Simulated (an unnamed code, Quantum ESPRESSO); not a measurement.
**KBr (Pm-3m): faulty phonon inputs**

What do faulty inputs do to a phonon run on KBr (Pm-3m)?

Main program and level: Quantum ESPRESSO 7.5; DFT LDA, scalar-relativistic, plane waves, PseudoDojo norm-conserving pseudopotentials.

## 1. The structure

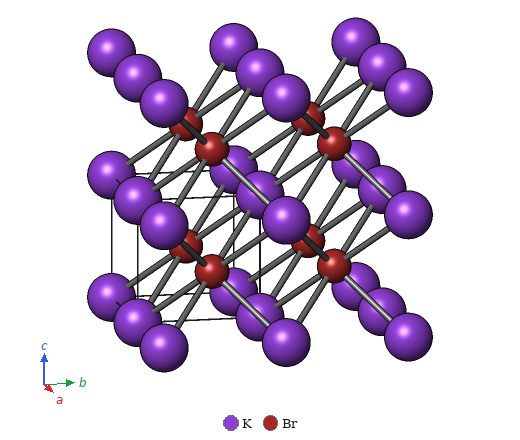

The cell as given, slightly off an axis (potassium purple, bromine red). 2×2×2 cells are drawn. Some periodic images of atoms are drawn too.

## 2. Self-consistent run for the response

Perturbation theory inherits every error of the wavefunctions, so the threshold is set near the limit of the arithmetic. With a gap, occupations are fixed, which also allows the response to an electric field.

Contents of scf.in:

```
 &control
    calculation='scf',
    prefix='x',
    outdir='./tmp',
    pseudo_dir='./pseudo',
    tprnfor=.true.,
    tstress=.true.,
 /
 &system
    ibrav=1,
    celldm(1)=7.23259792,
    nat=2,
    ntyp=2,
    ecutwfc=72.0,
    occupations='fixed',
    nbnd=10,
 /
 &electrons
    conv_thr=1.0d-12,
    mixing_beta=0.7,
    electron_maxstep=100,
 /
ATOMIC_SPECIES
 K      39.0983  K.upf
 Br     79.9040  Br.upf
ATOMIC_POSITIONS crystal
 K      0.000000000   0.000000000   0.000000000
 Br     0.500000000   0.500000000   0.500000000
K_POINTS automatic
 6 6 6 0 0 0
```

Command:

```bash
> OMP_NUM_THREADS=1 mpirun -n 4 pw.x -nk 4 -in scf.in > scf.out
```

The log of the run:

```text
[banners, grids, parts of the stress and lines that vanish by symmetry left out]
Program PWSCF v.7.5
     bravais-lattice index     =            1
     lattice parameter (alat)  =       7.2326  a.u.
[...]
kinetic-energy cutoff     =      72.0000  Ry
     charge density cutoff     =     288.0000  Ry
     scf convergence threshold =      1.0E-12
[...]
Exchange-correlation= SLA  PW   NOGX NOGC
                           (   1   4   0   0   0   0   0)
[...]
48 Sym. Ops., with inversion, found
[...]
number of k points=    20
[...]
End of self-consistent calculation
[...]
highest occupied, lowest unoccupied level (ev):     3.5193    7.5528
!    total energy              =     -91.66229505 Ry
[...]
convergence has been achieved in  10 iterations
[...]
atom    1 type  1   force =     0.00000000    0.00000000    0.00000000
     atom    2 type  2   force =     0.00000000    0.00000000    0.00000000
     Total force =     0.000000     Total SCF correction =     0.000000
[...]
total   stress  (Ry/bohr**3)                   (kbar)     P=       -0.06
[...]
XML data file, charge density, pseudopotentials, collected wavefunctions

   JOB DONE.
```

It took 4 s on 4 MPI ranks of Arm Neoverse V2, shared host; 16 s of CPU time.

This step gave:

```
volume per atom   : 28.03 Å³
pressure          : -0.006000 GPa
gap on the k-mesh : 4.034 eV
```

The cell stands at -0.0060 GPa, close enough for phonons.

## 3. Linear response at Γ

At q = 0 one unit cell holds all displacements; symmetry groups them into irreducible representations that are solved one by one. The response to a field gives ε∞ and the Born charges, which polar modes need.

Contents of ph.in:

```
phonons
 &inputph
    prefix='x',
    outdir='./tmp',
    fildyn='g.dyn',
    tr2_ph=1.0d-18,
    epsil=.true.,
 /
0.000000000 0.000000000 0.000000000
```

Command:

```bash
> OMP_NUM_THREADS=1 mpirun -n 4 ph.x -nk 4 -in ph.in > ph.out
```

The log of the run:

```text
[banners, grids, parts of the stress and lines that vanish by symmetry left out]
[banner, memory and clock lines left out]
Program PHONON v.7.5

     ./tmp/x.save/

     IMPORTANT: XC functional enforced from input :
     Exchange-correlation= PW
                           (   1   4   0   0   0   0   0)
     Any further DFT definition will be discarded
     Please, verify this is what you really want

     G-vector sticks info

     Reading collected, re-writing distributed wavefunctions in ./tmp/

     Number and degeneracy of irreps per q-point
       N         xq(1)         xq(2)         xq(3)   N irreps
       1   0.000000000   0.000000000   0.000000000       2
        3   3

     Calculation of q =    0.0000000   0.0000000   0.0000000

     phonons

     bravais-lattice index     =            1
     lattice parameter (alat)  =       7.2326  a.u.
     unit-cell volume          =     378.3406 (a.u.)^3
     number of atoms/cell      =            2
     number of atomic types    =            2
     kinetic-energy cut-off    =      72.0000  Ry
     charge density cut-off    =     288.0000  Ry
     convergence threshold     =      1.0E-18
     beta                      =       0.7000
     number of iterations used =            4
     Exchange-correlation= PW
                           (   1   4   0   0   0   0   0)

     celldm(1)=    7.23260  celldm(2)=    0.00000  celldm(3)=    0.00000
     celldm(4)=    0.00000  celldm(5)=    0.00000  celldm(6)=    0.00000

     crystal axes: (cart. coord. in units of alat)
               a(1) = (  1.0000  0.0000  0.0000 )
               a(2) = (  0.0000  1.0000  0.0000 )
               a(3) = (  0.0000  0.0000  1.0000 )

     reciprocal axes: (cart. coord. in units 2 pi/alat)
               b(1) = (  1.0000  0.0000  0.0000 )
               b(2) = (  0.0000  1.0000  0.0000 )
               b(3) = (  0.0000  0.0000  1.0000 )

     Atoms inside the unit cell:

     Cartesian axes

     site n.  atom      mass           positions (alat units)
        1  K      39.0983   tau(    1) = (    0.00000    0.00000    0.00000  )
        2  Br     79.9040   tau(    2) = (    0.50000    0.50000    0.50000  )

     Computing dynamical matrix for
                    q = (   0.0000000   0.0000000   0.0000000 )

     49 Sym.Ops. (with q -> -q+G )

     G cutoff =  381.6114  (  31343 G-vectors)     FFT grid: ( 40, 40, 40)
     number of k points=    20
                       cart. coord. in units 2pi/alat
        k(    1) = (   0.0000000   0.0000000   0.0000000), wk =   0.0092593
        k(    2) = (   0.0000000   0.0000000   0.1666667), wk =   0.0555556
        k(    3) = (   0.0000000   0.0000000   0.3333333), wk =   0.0555556
        [... further k-points left out ...]

     PseudoPot. # 1 for K  read from file:
     ./pseudo/K.upf
     Pseudo is Norm-conserving + core correction, Zval =  9.0
     Using radial grid of 2170 points,  6 beta functions with:
                l(1) =   0
                l(2) =   0
                l(3) =   1
                l(4) =   1
                l(5) =   2
                l(6) =   2

     PseudoPot. # 2 for Br read from file:
     ./pseudo/Br.upf
     Pseudo is Norm-conserving + core correction, Zval =  7.0
     Using radial grid of 1084 points,  6 beta functions with:
                l(1) =   0
                l(2) =   0
                l(3) =   1
                l(4) =   1
                l(5) =   2
                l(6) =   2

     Mode symmetry, O_h (m-3m)  point group:

     Electric field:
     Dielectric constant
     Born effective charges as d Force / d E

     Atomic displacements:
     There are    2 irreducible representations

     Representation     1      3 modes -  To be done

     Representation     2      3 modes -  To be done

     Alpha used in Ewald sum =   2.8000

     Electric Fields Calculation

      thresh= 1.000E-02 alpha_mix =  0.700 |ddv_scf|^2 =  1.797E-07

      thresh= 4.239E-05 alpha_mix =  0.700 |ddv_scf|^2 =  1.580E-08

      thresh= 1.257E-05 alpha_mix =  0.700 |ddv_scf|^2 =  1.036E-10

      thresh= 1.018E-06 alpha_mix =  0.700 |ddv_scf|^2 =  1.457E-11

      thresh= 3.817E-07 alpha_mix =  0.700 |ddv_scf|^2 =  2.950E-13

      thresh= 5.431E-08 alpha_mix =  0.700 |ddv_scf|^2 =  1.310E-15

      thresh= 3.619E-09 alpha_mix =  0.700 |ddv_scf|^2 =  7.923E-17

      thresh= 8.901E-10 alpha_mix =  0.700 |ddv_scf|^2 =  5.265E-20

     End of electric fields calculation

          Dielectric constant in cartesian axis

          (       3.152470136       0.000000000       0.000000000 )
          (       0.000000000       3.152470136       0.000000000 )
          (       0.000000000       0.000000000       3.152470136 )

          Effective charges (d Force / dE) in cartesian axis without acoustic sum rule applied (asr)

           atom    1  K     Mean Z*:        1.19415
      Ex  (        1.19415        0.00000        0.00000 )
      Ey  (        0.00000        1.19415        0.00000 )
      Ez  (        0.00000        0.00000        1.19415 )
           atom    2  Br    Mean Z*:       -1.20386
      Ex  (       -1.20386        0.00000        0.00000 )
      Ey  (        0.00000       -1.20386        0.00000 )
      Ez  (        0.00000        0.00000       -1.20386 )

          Effective charges Sum: Mean:       -0.00971
             -0.00971        0.00000        0.00000
              0.00000       -0.00971        0.00000
              0.00000        0.00000       -0.00971

          Effective charges (d Force / dE) in cartesian axis with asr applied:
           atom    1  K     Mean Z*:        1.19900
      E*x (        1.19900        0.00000        0.00000 )
      E*y (        0.00000        1.19900        0.00000 )
      E*z (        0.00000        0.00000        1.19900 )
           atom    2  Br    Mean Z*:       -1.19900
      E*x (       -1.19900        0.00000        0.00000 )
      E*y (        0.00000       -1.19900        0.00000 )
      E*z (        0.00000        0.00000       -1.19900 )

     Representation #   1 modes #   1   2   3

     Self-consistent Calculation

      thresh= 1.000E-02 alpha_mix =  0.700 |ddv_scf|^2 =  2.109E-07

      thresh= 4.593E-05 alpha_mix =  0.700 |ddv_scf|^2 =  2.624E-08

      thresh= 1.620E-05 alpha_mix =  0.700 |ddv_scf|^2 =  3.445E-10

      thresh= 1.856E-06 alpha_mix =  0.700 |ddv_scf|^2 =  2.036E-11

      thresh= 4.512E-07 alpha_mix =  0.700 |ddv_scf|^2 =  5.121E-13

      thresh= 7.156E-08 alpha_mix =  0.700 |ddv_scf|^2 =  6.116E-16

[...]
End of self-consistent calculation

     Convergence has been achieved

     Representation #   2 modes #   4   5   6

     Self-consistent Calculation

[...]
thresh= 9.135E-05 alpha_mix =  0.700 |ddv_scf|^2 =  1.583E-07

      thresh= 3.979E-05 alpha_mix =  0.700 |ddv_scf|^2 =  9.884E-10

      thresh= 3.144E-06 alpha_mix =  0.700 |ddv_scf|^2 =  2.633E-11

      thresh= 5.132E-07 alpha_mix =  0.700 |ddv_scf|^2 =  6.786E-13

      thresh= 8.238E-08 alpha_mix =  0.700 |ddv_scf|^2 =  1.746E-15

      thresh= 4.179E-09 alpha_mix =  0.700 |ddv_scf|^2 =  5.593E-17

      thresh= 7.479E-10 alpha_mix =  0.700 |ddv_scf|^2 =  2.963E-20

     End of self-consistent calculation

     Convergence has been achieved

     Number of q in the star =    1
     List of q in the star:
          1   0.000000000   0.000000000   0.000000000

          Dielectric constant in cartesian axis

          (       3.152470136       0.000000000       0.000000000 )
          (       0.000000000       3.152470136       0.000000000 )
          (       0.000000000       0.000000000       3.152470136 )

          Effective charges (d Force / dE) in cartesian axis without acoustic sum rule applied (asr)

           atom    1  K     Mean Z*:        1.19415
      Ex  (        1.19415        0.00000        0.00000 )
      Ey  (        0.00000        1.19415        0.00000 )
      Ez  (        0.00000        0.00000        1.19415 )
           atom    2  Br    Mean Z*:       -1.20386
      Ex  (       -1.20386        0.00000        0.00000 )
      Ey  (        0.00000       -1.20386        0.00000 )
      Ez  (        0.00000        0.00000       -1.20386 )

          Effective charges Sum: Mean:       -0.00971
             -0.00971        0.00000        0.00000
              0.00000       -0.00971        0.00000
              0.00000        0.00000       -0.00971

          Effective charges (d Force / dE) in cartesian axis with asr applied:
           atom    1  K     Mean Z*:        1.19900
      E*x (        1.19900        0.00000        0.00000 )
      E*y (        0.00000        1.19900        0.00000 )
      E*z (        0.00000        0.00000        1.19900 )
           atom    2  Br    Mean Z*:       -1.19900
      E*x (       -1.19900        0.00000        0.00000 )
      E*y (        0.00000       -1.19900        0.00000 )
      E*z (        0.00000        0.00000       -1.19900 )

     Diagonalizing the dynamical matrix

     q = (    0.000000000   0.000000000   0.000000000 )

 **************************************************************************
     freq (    1) =      -0.023714 [THz] =      -0.791003 [cm-1]
     freq (    2) =      -0.023714 [THz] =      -0.791003 [cm-1]
     freq (    3) =      -0.023714 [THz] =      -0.791003 [cm-1]
     freq (    4) =       3.180880 [THz] =     106.102724 [cm-1]
     freq (    5) =       3.180880 [THz] =     106.102724 [cm-1]
     freq (    6) =       3.180880 [THz] =     106.102724 [cm-1]
 **************************************************************************

     Mode symmetry, O_h (m-3m)  point group:

     freq (   1-   3) =         -0.8  [cm-1]   --> T_1u G_15  G_4- I
     freq (   4-   6) =        106.1  [cm-1]   --> T_1u G_15  G_4- I
```

Elapsed: 53 s, on 4 MPI ranks; 3.5 min of CPU time.

Numbers from this step:

* miss of the charge sum rule: 0.009710 e
* largest acoustic frequency at the zone centre before the sum rule: -0.79 cm⁻¹
* highest optical zone-centre mode (no LO-TO term): 106.1 cm⁻¹
* lowest optical zone-centre mode: 106.1 cm⁻¹
* mean high-frequency dielectric constant: 3.152
* largest Born charge in size (third of the trace): 1.204 e

Born charge (rows field, columns displacement), before the sum rule (e), principal values of the symmetric part by kind of site:

```csv
atom,atoms with these values,low,middle,high,mean
K1,1,1.19,1.19,1.19,1.19
Br2,1,-1.20,-1.20,-1.20,-1.20
```

In full for K1:

```
1.19 0.00 0.00
0.00 1.19 0.00
0.00 0.00 1.19
```

High-frequency dielectric tensor:

```
3.15 0.00 0.00
0.00 3.15 0.00
0.00 0.00 3.15
```

The acoustic modes at Γ come out as far as 0.8 cm⁻¹ from zero, where they should vanish, a small numerical error; the Born charges miss their sum rule by 0.0097 e, which is good.

## 4. Self-consistent run for the response: a potential file that isn't there

scf.in: that of step 2 with these lines changed.

```diff
@@ -18,8 +18,8 @@
  &electrons
-    conv_thr=1.0d-12,
+    conv_thr=1.0d-10,
     mixing_beta=0.7,
-    electron_maxstep=100,
+    electron_maxstep=60,
  /
 ATOMIC_SPECIES
- K      39.0983  K.upf
+ K      39.0983  K.UPF
  Br     79.9040  Br.upf
```

Command:

```bash
> OMP_NUM_THREADS=1 mpirun -n 4 pw.x -nk 4 -in scf.in > scf.out
```

The log of the run:

```text
[banner, memory and clock lines left out]
Program PWSCF v.7.5

 %%%%%%%%%%%%%%%%%%%%%%%%%%%%%%%%%%%%%%%%%%%%%%%%%%%%%%%%%%%%%%%%%%%%%%%%%%%%%%
     Error in routine readpp (1):
     file ./pseudo/K.UPF not found
 %%%%%%%%%%%%%%%%%%%%%%%%%%%%%%%%%%%%%%%%%%%%%%%%%%%%%%%%%%%%%%%%%%%%%%%%%%%%%%

     stopping ...
[abort message of the MPI launcher left out]
[abort message of the MPI launcher left out]
```

It took 0.51 s on 4 MPI ranks.

The program refused the input: “Error in routine readpp (1): file ./pseudo/K.UPF not found”.

The fault: a potential file that isn't there.

File names are case-sensitive and are looked up in pseudo_dir.

## 5. Zone-centre response: no slash after the namelist

It starts from a fresh copy of the ground state of step 2.

Contents of ph.in:

```
phonons
 &inputph
    prefix='x',
    outdir='./tmp',
    fildyn='b.dyn',
    tr2_ph=1.0d-18,
    epsil=.true.,
 
0.000000000 0.000000000 0.000000000
```

Command:

```bash
> OMP_NUM_THREADS=1 mpirun -n 4 ph.x -nk 4 -in ph.in > ph.out
```

The log of the run:

```text
[banner, memory and clock lines left out]
Program PHONON v.7.5

 %%%%%%%%%%%%%%%%%%%%%%%%%%%%%%%%%%%%%%%%%%%%%%%%%%%%%%%%%%%%%%%%%%%%%%%%%%%%%%
     Error in routine  read_namelists (1):
      bad line in namelist &inputph: "0.000000000 0.000000000 0.000000000" (error could be in the previous line)
 %%%%%%%%%%%%%%%%%%%%%%%%%%%%%%%%%%%%%%%%%%%%%%%%%%%%%%%%%%%%%%%%%%%%%%%%%%%%%%

     stopping ...
[abort message of the MPI launcher left out]
[abort message of the MPI launcher left out]
```

Elapsed: 0.5 s, on 4 MPI ranks.

The program refused the input: “Error in routine read_namelists (1): bad line in namelist &inputph: "0.000000000 0.000000000 0.000000000" (error could be in the previous line)”.

The fault: no slash after the namelist.

A Fortran namelist ends with a slash.

## 6. What came out

```yaml
a_potential_file_that_isn_t_there_pw_x: refused: Error in routine readpp (1): file ./pseudo/K.UPF not found
no_slash_after_the_namelist_ph_x: refused: Error in routine read_namelists (1): bad line in namelist &inputph: "0.000000000 0.000000000 0.000000000" (error could be in the previous line)
```

An error message ends the chain for a potential file that isn't there and no slash after the namelist.

[Host names and launcher messages were left out of these logs when they were recorded.]

[Logs are printed without paths, hosts, clocks, repeated set-up lines and the standing remarks that a program may print on its own settings, such as how far it seeks lower states.]

[Hosts, paths, dates, database ids (printed as entryN), source tags and the programs' standing remarks are cut or masked in the printed files.]
